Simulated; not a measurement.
# How phonons limit the conductivity of SrRu₂As₂

SrRu₂As₂ in the tetragonal space group I4/mmm, with a = 4.167 Å and c = 10.950 Å. Computed with PBEsol: phonons by linear response on 4 × 4 × 4 wavevectors and couplings interpolated to a 20 × 20 × 20 mesh, at the computed lattice constants.

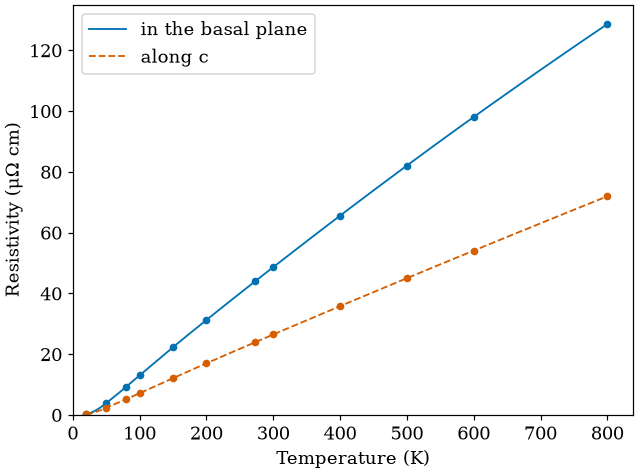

At 300 K scattering by phonons gives 48.6 μΩ cm in the basal plane and 26.5 μΩ cm along c. Above room temperature the resistivity in the basal plane rises as T to the power 0.99, in proportion to T, as the number of phonons does. Between the two finest meshes of electron states the mean over directions at 300 K still changes by 8 %. Impurities, defects and surfaces, which add to the resistivity of a real sample, are left out.

Cost of the run (DFPT phonons and electron-phonon coupling, PBEsol, SrAs2Ru2, 5 atoms, k-mesh 12×12×12, cutoff 420 eV, q-mesh 4×4×4, dense mesh 20×20×20): 5.5 min of wall time on 1 × NVIDIA GB200 (shared by up to 2 runs) with 16 threads of Arm Neoverse V2, shared host.
